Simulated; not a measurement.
## The antisite Be_H (site 2) in BeH2 (Ibam) at charge +1

Aim: the structure, spin and electronic states of Be_H (site 2) in BeH2 (Ibam) with charge +1. The model is a cell of 72 host atoms with 1 H taken out and 1 Be put in.

Calculated with an electronic-structure code; plane-wave PAW DFT, PBEsol; relaxation and single points of a defect supercell at fixed charge in a uniform background.

## 1. The starting structure

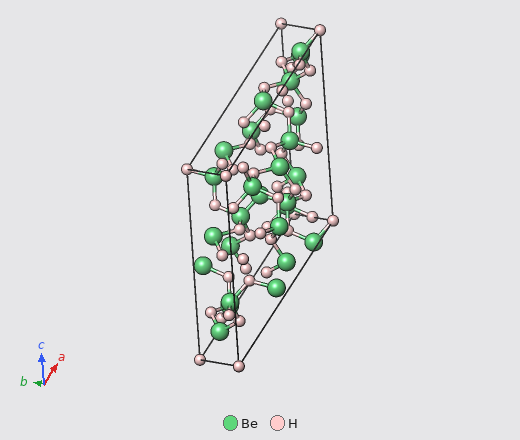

The starting structure, seen slightly off an axis (beryllium green, hydrogen pink). Bonds to atoms that aren't drawn are left out. Some periodic images of atoms are drawn too.

The cell holds 72 atoms: 25 Be and 47 H. Cell: a = 11.555 Å, b = 8.530 Å, c = 9.625 Å, α = 78.8°, β = 46.4°, γ = 54.8°. It derives from BeH2 (space group Ibam). Nearest the centre at fractional (0.539, 0.461, 0.280): Be55 at 0.00 Å, Be23 at 1.44 Å, Be14 at 1.44 Å, H70 at 2.33 Å, H66 at 2.33 Å, H43 at 2.34 Å, H41 at 2.34 Å, H35 at 2.38 Å. The cell carries charge +1.

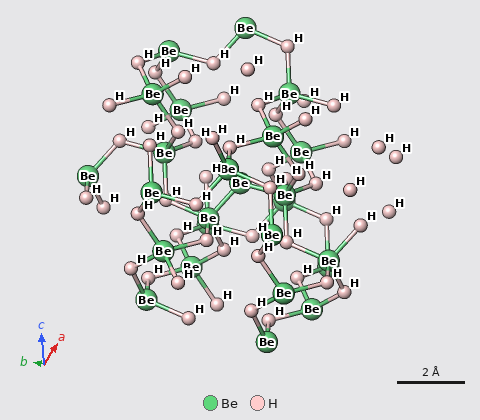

The atoms within 5 Å of the centre. Bonds to atoms that aren't drawn are left out.

Known beforehand: the electronic dielectric constant, (3.63, 3.74, 3.59), and the static one, (4.37, 5.16, 5.26), from a response run on this crystal (DFPT, PBEsol) at that run's own cell.

The cell's shortest repeat is 8.0 Å.

## 2. Geometry, PBEsol

Random displacements of about 0.05 Å break the site symmetry at the start, so that the relaxation can reach a distorted minimum if there is one. Forces are taken at one point at (¼, ¼, ¼). The cell holds 1 electron fewer than the neutral one, with a uniform background that keeps it neutral on the whole.

The input, qp1.relax/input.yaml:

```yaml
crystal:
  lattice:
    - [0.0, 8.75735955, 7.53777216]
    - [3.99332615, 0.0, 7.53777216]
    - [3.99332615, 8.75735955, 0.0]
  atoms:
    - { symbol: Be, position: [0.125, 0.625, 0.375] }
    - { symbol: Be, position: [0.375, 0.875, 0.625] }
    - { symbol: Be, position: [0.625, 0.125, 0.875] }
    - { symbol: Be, position: [0.875, 0.375, 0.125] }
    - { symbol: Be, position: [0.125, 0.625, 0.875] }
    - { symbol: Be, position: [0.375, 0.875, 0.125] }
    - { symbol: Be, position: [0.625, 0.125, 0.375] }
    - { symbol: Be, position: [0.875, 0.375, 0.625] }
    - { symbol: Be, position: [0.02468412, 0.47531588, 0.64340939] }
    - { symbol: Be, position: [0.27468412, 0.72531588, 0.89340939] }
    - { symbol: Be, position: [0.52468412, 0.97531588, 0.14340939] }
    - { symbol: Be, position: [0.77468412, 0.22531588, 0.39340939] }
    - { symbol: Be, position: [0.14340939, 0.35659061, 0.02468412] }
    - { symbol: Be, position: [0.39340939, 0.60659061, 0.27468412] }
    - { symbol: Be, position: [0.64340939, 0.85659061, 0.52468412] }
    - { symbol: Be, position: [0.89340939, 0.10659061, 0.77468412] }
    - { symbol: Be, position: [0.10659061, 0.89340939, 0.22531588] }
    - { symbol: Be, position: [0.35659061, 0.14340939, 0.47531588] }
    - { symbol: Be, position: [0.60659061, 0.39340939, 0.72531588] }
    - { symbol: Be, position: [0.85659061, 0.64340939, 0.97531588] }
    - { symbol: Be, position: [0.22531588, 0.77468412, 0.60659061] }
    - { symbol: Be, position: [0.47531588, 0.02468412, 0.85659061] }
    - { symbol: Be, position: [0.72531588, 0.27468412, 0.10659061] }
    - { symbol: Be, position: [0.97531588, 0.52468412, 0.35659061] }
    - { symbol: H, position: [0.16190418, 0.99209117, 0.24854513] }
    - { symbol: H, position: [0.41190418, 0.24209117, 0.49854513] }
    - { symbol: H, position: [0.66190418, 0.49209117, 0.74854513] }
    - { symbol: H, position: [0.91190418, 0.74209117, 0.99854513] }
    - { symbol: H, position: [0.00790883, 0.83809582, 0.40254049] }
    - { symbol: H, position: [0.25790883, 0.08809582, 0.65254049] }
    - { symbol: H, position: [0.50790883, 0.33809582, 0.90254049] }
    - { symbol: H, position: [0.75790883, 0.58809582, 0.15254049] }
    - { symbol: H, position: [0.24854513, 0.59745951, 0.66190418] }
    - { symbol: H, position: [0.49854513, 0.84745951, 0.91190418] }
    - { symbol: H, position: [0.74854513, 0.09745951, 0.16190418] }
    - { symbol: H, position: [0.99854513, 0.34745951, 0.41190418] }
    - { symbol: H, position: [0.09745951, 0.74854513, 0.99209117] }
    - { symbol: H, position: [0.34745951, 0.99854513, 0.24209117] }
    - { symbol: H, position: [0.59745951, 0.24854513, 0.49209117] }
    - { symbol: H, position: [0.84745951, 0.49854513, 0.74209117] }
    - { symbol: H, position: [0.21958051, 0.78041949, 0.46069034] }
    - { symbol: H, position: [0.46958051, 0.03041949, 0.71069034] }
    - { symbol: H, position: [0.71958051, 0.28041949, 0.96069034] }
    - { symbol: H, position: [0.96958051, 0.53041949, 0.21069034] }
    - { symbol: H, position: [0.21069034, 0.28930966, 0.46958051] }
    - { symbol: H, position: [0.46069034, 0.53930966, 0.71958051] }
    - { symbol: H, position: [0.71069034, 0.78930966, 0.96958051] }
    - { symbol: H, position: [0.96069034, 0.03930966, 0.21958051] }
    - { symbol: H, position: [0.03041949, 0.46958051, 0.78930966] }
    - { symbol: H, position: [0.28041949, 0.71958051, 0.03930966] }
    - { symbol: H, position: [0.53041949, 0.96958051, 0.28930966] }
    - { symbol: H, position: [0.78041949, 0.21958051, 0.53930966] }
    - { symbol: H, position: [0.03930966, 0.96069034, 0.78041949] }
    - { symbol: H, position: [0.28930966, 0.21069034, 0.03041949] }
    - { symbol: H, position: [0.53930966, 0.46069034, 0.28041949] }
    - { symbol: H, position: [0.78930966, 0.71069034, 0.53041949] }
    - { symbol: H, position: [0.15254049, 0.50145487, 0.25790883] }
    - { symbol: H, position: [0.40254049, 0.75145487, 0.50790883] }
    - { symbol: H, position: [0.65254049, 0.00145487, 0.75790883] }
    - { symbol: H, position: [0.90254049, 0.25145487, 0.00790883] }
    - { symbol: H, position: [0.00145487, 0.65254049, 0.58809582] }
    - { symbol: H, position: [0.25145487, 0.90254049, 0.83809582] }
    - { symbol: H, position: [0.50145487, 0.15254049, 0.08809582] }
    - { symbol: H, position: [0.75145487, 0.40254049, 0.33809582] }
    - { symbol: H, position: [0.24209117, 0.41190418, 0.84745951] }
    - { symbol: H, position: [0.49209117, 0.66190418, 0.09745951] }
    - { symbol: H, position: [0.74209117, 0.91190418, 0.34745951] }
    - { symbol: H, position: [0.99209117, 0.16190418, 0.59745951] }
    - { symbol: H, position: [0.08809582, 0.25790883, 0.00145487] }
    - { symbol: H, position: [0.33809582, 0.50790883, 0.25145487] }
    - { symbol: H, position: [0.58809582, 0.75790883, 0.50145487] }
    - { symbol: H, position: [0.83809582, 0.00790883, 0.75145487] }
  supercell: [1, 1, 1]
  defects: [{ substitution: { at: 54, symbol: Be } }]
total_charge: 1
basis:
  ecutwfc: 420
  xc_grid: 2
hamiltonian:
  xc: pbesol
kpoints:
  mp_grid: { grid: [1, 1, 1], shift: [0.25, 0.25, 0.25] }
scf:
  occupations: { method: fixed }
  max_iter: 80
output:
  forces: true
  charged_corrections: { epsilon: [3.63, 3.74, 3.59], static_epsilon: [4.37, 5.16, 5.26] }
relax:
  f_tol: 0.02
  max_steps: 80
  random_displacement: { amplitude: 0.05, seed: 2915 }
checkpoint:
  write: "../qp1.relax.run"
  compress: false
  write_wavefunctions: true
  write_every: 100000
```

Run with:

```console
$ dft run input.yaml --threads 4 --pin off --max-ram 7536MiB --backend cpu --events-out ev --progress --plain --runs-dir out
```

Numbers of over 12 decimals in the logs are rounded to 6 here.

The log of the run:

```text
[... repeated set-up lines and file paths are left out, and long positions are rounded to six places ...]
Engine: dft, aarch64-unknown-linux-gnu
Pseudopotentials: kind: paw
Pseudopotential: Be, paw, valence charge 2, recommended cutoff 420 eV (normal), Be.paw
Pseudopotential: H, paw, valence charge 1, recommended cutoff 420 eV (normal), H.paw
Functional definition: PBEsol
  exchange = pbesol_x
  correlation = pbesol_c
Crystal: 72 atoms, lattice volume = 527.207 Å³
Basis set: ecut = 420 eV, 10305 PW (Γ), exchange–correlation on 160×120×144 points (8 copies of the dense FFT grid, shifted against one another)
Bands: 120, of which v1, the nominal top of the filled ones, is band 48 counted from 1 (47 counted from 0)
Symmetry: 1 space group operations
k-points: 1
Non-local potential: Be, projectors of the file, l = 0: 2, l = 1: 2, l = 2: 1
Non-local potential: H, projectors of the file, l = 0: 2, l = 1: 1
PAW form: soft (Blöchl's): semilocal exchange-correlation on the pseudo side does not see the compensation charge
PAW frozen core: Be, regenerated for the run's functional, and the local potential with it (the file was generated under x = pbe(κ = 0.804, μ = 0.219515), c = pbe(β = 0.066725))
PAW one-centre angular grid: Be, 110 points (default); XC on 64 Gauss nodes
PAW one-centre angular grid: H, 110 points (default); XC on 64 Gauss nodes
Initial density: superposition of atomic densities (neutral atoms scaled as one to the charged cell's electrons: chi_scale 0, normalization atom), corrected by the library's trained network
Initial wavefunctions: pseudopotential atomic-orbital guess
Functional: x = pbesol(κ = 0.804, μ = 0.123457), c = pbesol(β = 0.046)
SCF iter   1: F=—  HF=-2988.004382 eV  |F-HF|=—  |Δ(HF+E_count)|=         —  Δρ=9.48e-3  dr2=7.79e-1  ethr=1.77e-3  ⟨swp⟩=6.0  Hψ=501  notcnv=0  defer=69
preconditioner: auto → Resta (q_TF=auto, 2.054 Å⁻¹)  ε∞=2.7  [insulator: Δε(μ)=2.551 eV  Ē_g=12.006 eV  n_scr=78 (ndim 8)  ℏωp=15.8 eV  f_vac=0.000  ε∞_Penn≈2.7]
SCF iter   2: F=—  HF=-2987.808277 eV  |F-HF|=—  |Δ(HF+E_count)|=   1.96e-1  Δρ=4.78e-3  dr2=1.33e-1  ethr=8.11e-4  ⟨swp⟩=2.0  Hψ=130  notcnv=0  defer=70
SCF iter   3: F=—  HF=-2987.775902 eV  |F-HF|=—  |Δ(HF+E_count)|=   3.24e-2  Δρ=1.01e-3  dr2=7.31e-3  ethr=1.39e-4  ⟨swp⟩=2.0  Hψ=83  notcnv=0  defer=70
SCF iter   4: F=—  HF=-2987.776496 eV  |F-HF|=—  |Δ(HF+E_count)|=   5.95e-4  Δρ=3.50e-4  dr2=8.88e-4  ethr=7.61e-6  ⟨swp⟩=4.0  Hψ=171  notcnv=0  defer=70
SCF iter   5: F=—  HF=-2987.776695 eV  |F-HF|=—  |Δ(HF+E_count)|=   1.99e-4  Δρ=1.20e-4  dr2=1.19e-4  ethr=9.25e-7  ⟨swp⟩=3.0  Hψ=106  notcnv=0  defer=70
SCF iter   6: F=-2987.776730 eV  HF=-2987.776725 eV  |F-HF|=4.59e-6  |Δ(HF+E_count)|=   3.01e-5  Δρ=2.92e-5  dr2=6.19e-6  ethr=1.04e-8  ⟨swp⟩=2.0  Hψ=277  notcnv=0
SCF 1 converged in 6 iterations: F = -2987.776730 eV  dr2 = 6.19e-6
  greatest PAW one-centre occupation: 0.611 electrons in one spin orbital (limit 2), on the Be atom at site 54 (counted from 0), in its partial waves of l = 0
relax step   1: F+E_penalty+E_count = -2987.77672968 eV  Δ(F+E_penalty+E_count) = +0.000e0 eV  max|allowed force component| = 1.640e1 eV/Å  Δτ_max = 0.0000 Å  (6 SCF iters, dr2 threshold 1.00e-5 eV, accepted)
[... the SCF cycles and remarks between the steps are left out from here to the last step ...]
relax step   2: F+E_penalty+E_count = -2992.42434840 eV  Δ(F+E_penalty+E_count) = -4.648e0 eV  max|allowed force component| = 7.554e0 eV/Å  Δτ_max = 0.1947 Å  (5 SCF iters, dr2 threshold 1.00e-4 eV, accepted)
relax step   3: F+E_penalty+E_count = -2994.57732573 eV  Δ(F+E_penalty+E_count) = -2.153e0 eV  max|allowed force component| = 3.810e0 eV/Å  Δτ_max = 0.1947 Å  (5 SCF iters, dr2 threshold 1.00e-4 eV, accepted)
relax step   4: F+E_penalty+E_count = -2995.56946140 eV  Δ(F+E_penalty+E_count) = -9.921e-1 eV  max|allowed force component| = 2.265e0 eV/Å  Δτ_max = 0.1947 Å  (6 SCF iters, dr2 threshold 1.00e-4 eV, accepted)
relax step   5: F+E_penalty+E_count = -2996.15416811 eV  Δ(F+E_penalty+E_count) = -5.847e-1 eV  max|allowed force component| = 1.404e0 eV/Å  Δτ_max = 0.1949 Å  (6 SCF iters, dr2 threshold 1.00e-4 eV, accepted)
relax step   6: F+E_penalty+E_count = -2996.60901518 eV  Δ(F+E_penalty+E_count) = -4.548e-1 eV  max|allowed force component| = 1.025e0 eV/Å  Δτ_max = 0.2000 Å  (5 SCF iters, dr2 threshold 1.00e-4 eV, accepted)
relax step   7: F+E_penalty+E_count = -2996.95912525 eV  Δ(F+E_penalty+E_count) = -3.501e-1 eV  max|allowed force component| = 3.658e-1 eV/Å  Δτ_max = 0.1947 Å  (5 SCF iters, dr2 threshold 1.00e-4 eV, accepted)
relax step   8: F+E_penalty+E_count = -2997.06814897 eV  Δ(F+E_penalty+E_count) = -1.090e-1 eV  max|allowed force component| = 2.918e-1 eV/Å  Δτ_max = 0.2000 Å  (5 SCF iters, dr2 threshold 1.70e-5 eV, accepted)
relax step   9: F+E_penalty+E_count = -2997.09880859 eV  Δ(F+E_penalty+E_count) = -3.066e-2 eV  max|allowed force component| = 8.187e-2 eV/Å  Δτ_max = 0.0860 Å  (5 SCF iters, dr2 threshold 1.08e-5 eV, accepted)
relax step  10: F+E_penalty+E_count = -2997.10583704 eV  Δ(F+E_penalty+E_count) = -7.028e-3 eV  max|allowed force component| = 2.371e-2 eV/Å  Δτ_max = 0.0242 Å  (5 SCF iters, dr2 threshold 5.28e-7 eV, accepted)
SCF iter   1: F=—  HF=-2997.106877 eV  |F-HF|=—  |Δ(HF+E_count)|=         —  Δρ=6.85e-4  dr2=1.68e-3  ethr=2.26e-5  ⟨swp⟩=5.0  Hψ=216  notcnv=0  defer=70
SCF iter   2: F=—  HF=-2997.106540 eV  |F-HF|=—  |Δ(HF+E_count)|=   3.37e-4  Δρ=3.48e-4  dr2=4.12e-4  ethr=1.75e-6  ⟨swp⟩=1.0  Hψ=128  notcnv=0  defer=70
SCF iter   3: F=—  HF=-2997.106431 eV  |F-HF|=—  |Δ(HF+E_count)|=   1.09e-4  Δρ=1.56e-5  dr2=1.23e-6  ethr=4.29e-7  ⟨swp⟩=2.0  Hψ=100  notcnv=0  defer=68
SCF iter   4: F=—  HF=-2997.106469 eV  |F-HF|=—  |Δ(HF+E_count)|=   3.75e-5  Δρ=3.84e-6  dr2=8.42e-8  ethr=1.04e-10  ⟨swp⟩=4.0  Hψ=266  notcnv=0
SCF iter   5: F=-2997.106469 eV  HF=-2997.106469 eV  |F-HF|=1.58e-9  |Δ(HF+E_count)|=   4.89e-8  Δρ=6.25e-7  dr2=3.16e-9  ethr=8.78e-11  ⟨swp⟩=1.0  Hψ=224  notcnv=0
SCF 11 converged in 5 iterations: F = -2997.106469 eV  dr2 = 3.16e-9
relax step  11: F+E_penalty+E_count = -2997.10646885 eV  Δ(F+E_penalty+E_count) = -6.318e-4 eV  max|allowed force component| = 1.096e-2 eV/Å  Δτ_max = 0.0085 Å  (5 SCF iters, accepted)
NSCF: frozen V_eff on 1 k-points
the band table was solved once a step of the walk had ended and its energy, with any forces and stress, was formed, with the checks that follow a solve (821 applications of the Hamiltonian). They found nothing against the state; [...]
SCF converged after 5 iterations
Free energy (F): -2997.106469 eV
Harris-Foulkes:  -2997.106469 eV  (|F-HF|=1.58e-9)
Internal energy: -2997.106469 eV  (E = F + TS)
E sigma→0 (E₀):  -2997.106469 eV
Fermi energy:    0.257578 eV
--- Per-component energies (eV) ---
  E_band       = -319.609624
  E_kinetic    = 1124.245015
  E_local      = -985.643317  (includes V_loc(G=0)·N_el)
  E_nonlocal   = 185.592255
  E_hartree    = 225.557370
  E_xc         = -882.561137
  E_vxc        = -1030.803650  (∫ρ·V_xc dr)
  E_paw        = -1454.157863  (= ΣΔE_a)
  E_vpaw       = -64.054836  (= ΣTr[D̂ρ^β])
  E_aug_tail   = -0.059821  (compensation charges beyond the density's cutoff)
  E_ewald      = -1210.317254
  E_core_change = 0.238283  (= ΣΔE_core)
  E_smearing   = -0.000000  (= −TS)
  E_closure    = 0.000000  (closes the sum)
  E_deformation_potential = 9.291852  (in the stress; not in F)
  Σ components = -2997.106469   (vs F -2997.106469, Δ=0.00e0)
--- Forces (eV/Å), atoms counted from 1 ---
  atom   1  Be     0.00071703    -0.00042022    -0.00130111
  atom   2  Be     0.00663057    -0.00039460     0.00506137
  [... 11 atoms left out ...]
  atom  14  Be     0.00280850    -0.00020442     0.00078259
  [... 8 atoms left out ...]
  atom  23  Be    -0.00250695     0.00029847     0.00039534
  [... 11 atoms left out ...]
  atom  35  H      0.00112025    -0.00364725     0.00081071
  [... 5 atoms left out ...]
  atom  41  H     -0.00450838    -0.00575855     0.00002850
  [... 1 atom left out ...]
  atom  43  H      0.00209638     0.00183559    -0.00158399
  [... 11 atoms left out ...]
  atom  55  Be    -0.00459783     0.01054022     0.00749012
  [... 2 atoms left out ...]
  atom  58  H     -0.01096493    -0.00141499    -0.00753131
  [... 1 atom left out ...]
  atom  60  H      0.00035592    -0.00405766    -0.00183195
  [... 5 atoms left out ...]
  atom  66  H      0.00186361    -0.00129002     0.00005349
  [... 3 atoms left out ...]
  atom  70  H     -0.00061593     0.00270647     0.00208218
  [... 2 atoms left out ...]
  max |Σ_I F_I| component: 5.79e-6 eV/Å
--- Charged-cell corrections in eV (Makov–Payne, q = +1.000 e, ε = [4.370, 5.160, 5.260]) ---
  F (periodic)     = -2997.106469  (uncorrected; the corrections below are reported, never added to it)
  E_corr1          = +0.519439  (monopole, q²α_M/2ε̄L, of the cell on which ε is isotropic)
  F Makov-Payne    = -2996.587030  (F + E_corr1; no measured alignment; for a localised charge, not one spread in a band: unchecked)
  no potential alignment in this run, which stands beside a crystal: run the host's input off dft write-host-input, and read the two finished runs by dft place-levels (neither reads a slab, a wire or a sheet, whose cell leaves a vacuum)
--- Band table (eV) ---
  k-point 0: bands = ["-8.2122", "-7.1309", "-6.8206", "-6.4548", [... 112 left out ...] "12.3507", "12.4805", "12.6228", "12.6851"]
--- Relaxed structure (11 steps of the walk, 11 accepted, 0 SCFs on fresh bases) ---
  F+E_penalty+E_count = -2997.10646885 eV   max|allowed force component| = 1.096e-2 eV/Å
  atoms:
    - { symbol: Be, position: [0.127948, 0.624960, 0.373880] }
    - { symbol: Be, position: [0.381983, 0.871998, 0.619275] }
    [... 11 atoms left out ...]
    - { symbol: Be, position: [0.404687, 0.592235, 0.275999] }
    [... 8 atoms left out ...]
    - { symbol: Be, position: [0.717293, 0.279699, 0.111128] }
    [... 11 atoms left out ...]
    - { symbol: H, position: [0.761237, 0.088521, 0.146985] }
    [... 5 atoms left out ...]
    - { symbol: H, position: [0.215974, 0.778492, 0.454452] }
    [... 1 atom left out ...]
    - { symbol: H, position: [0.707920, 0.285221, 0.969488] }
    [... 11 atoms left out ...]
    - { symbol: Be, position: [0.526303, 0.470220, 0.418459] }
    [... 2 atoms left out ...]
    - { symbol: H, position: [0.418399, 0.721583, 0.498829] }
    [... 1 atom left out ...]
    - { symbol: H, position: [0.907238, 0.239994, -0.003730] }
    [... 5 atoms left out ...]
    - { symbol: H, position: [0.497872, 0.655288, 0.103239] }
    [... 3 atoms left out ...]
    - { symbol: H, position: [0.342654, 0.502466, 0.252457] }
    [... 2 atoms left out ...]
```

It took 29 s on 4 threads of Arm Neoverse V1, shared host; peak memory 0.75 GiB; 1.8 min of CPU time.

The steps of the relaxation:

| step | energy less that of the first step (eV) | largest force component (eV/Å) |
| --- | --- | --- |
| 1 | 0.0000 | 16.3992 |
| 2 | -4.6476 | 7.5539 |
| 3 | -6.8006 | 3.8098 |
| 4 | -7.7927 | 2.2647 |
| 5 | -8.3774 | 1.4039 |
| 6 | -8.8323 | 1.0254 |
| 7 | -9.1824 | 0.3658 |
| 8 | -9.2914 | 0.2918 |
| 9 | -9.3221 | 0.0819 |
| 10 | -9.3291 | 0.0237 |
| 11 | -9.3297 | 0.0110 |

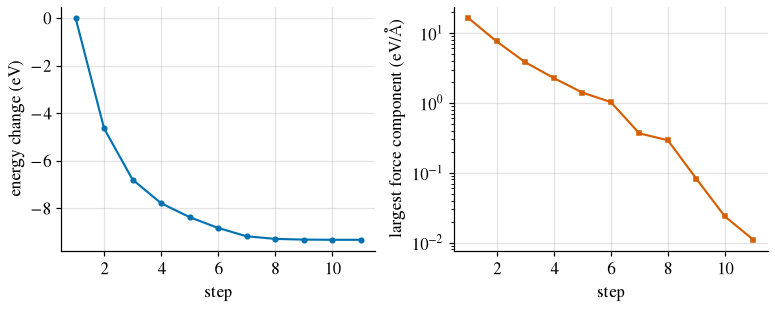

Energy and largest force along the relaxation.

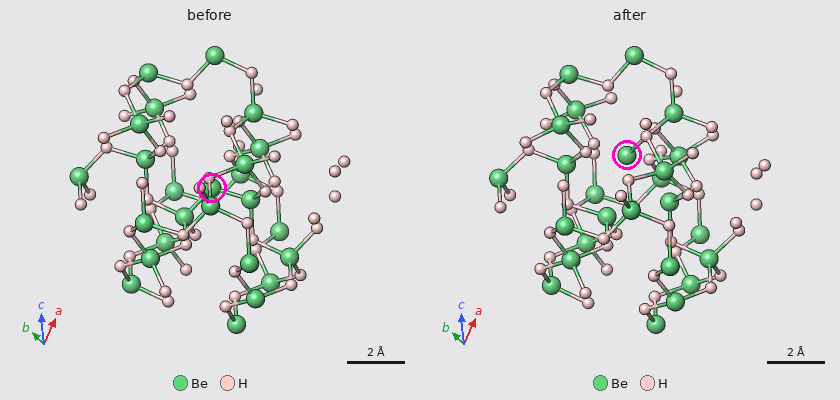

Before and after: the atoms that start within 5 Å of the centre. Be55, which moves most, is ringed if it is among them. Bonds to atoms that aren't drawn are left out.

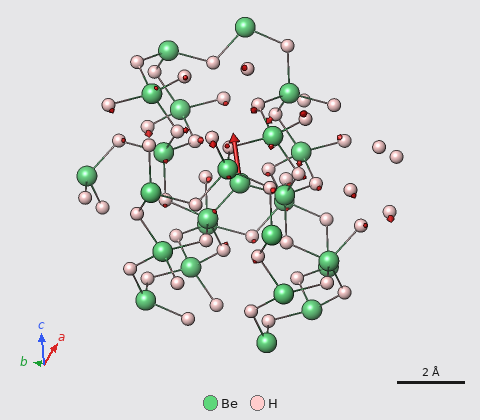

Displacements in the relaxation from the typed sites near the centre, scaled, the mean shift taken out; the longest in the cell stands for 1.24 Å. Bonds to atoms that aren't drawn are left out.

The atoms that moved most (Å, from the sites as typed, ahead of the random displacement, the mean shift of all atoms taken out):

| atom | dx | dy | dz | length |
| --- | --- | --- | --- | --- |
| Be55 | 0.587 | 1.096 | -0.022 | 1.243 |
| H64 | 0.080 | -0.213 | -0.082 | 0.242 |
| H67 | 0.145 | 0.123 | 0.148 | 0.241 |
| H30 | -0.123 | -0.172 | -0.111 | 0.239 |
| H39 | 0.083 | -0.173 | 0.106 | 0.219 |
| Be4 | -0.040 | -0.208 | 0.013 | 0.212 |
| H58 | -0.158 | 0.060 | -0.101 | 0.197 |
| H33 | -0.160 | 0.093 | 0.065 | 0.196 |

The largest force component ends at 0.0110 eV/Å, within the tolerance of 0.02 eV/Å. The energy fell by 9.33 eV, counted from the randomly displaced start.

Neighbours of Be55 at the end:

| atom | distance (Å) |
| --- | --- |
| H39 | 1.587 |
| H64 | 1.606 |
| H33 | 1.716 |
| H58 | 1.727 |
| Be21 | 2.189 |
| Be23 | 2.234 |
| Be12 | 2.267 |
| Be14 | 2.314 |

[end of part 1 of 2]

[Logs are printed without paths, hosts, clocks, repeated set-up lines and the standing remarks that a program may print on its own settings, such as how far it seeks lower states.]

[Hosts, paths, dates, database ids (printed as entryN), source tags and the programs' standing remarks are cut or masked in the printed files.]

[A defect's name tells the site on which it was built; relaxed atoms can leave that site.]

[For some hosts the program warned that the k-mesh of the response run may be too coarse for force constants and the static dielectric constant; such warnings are not shown here.]
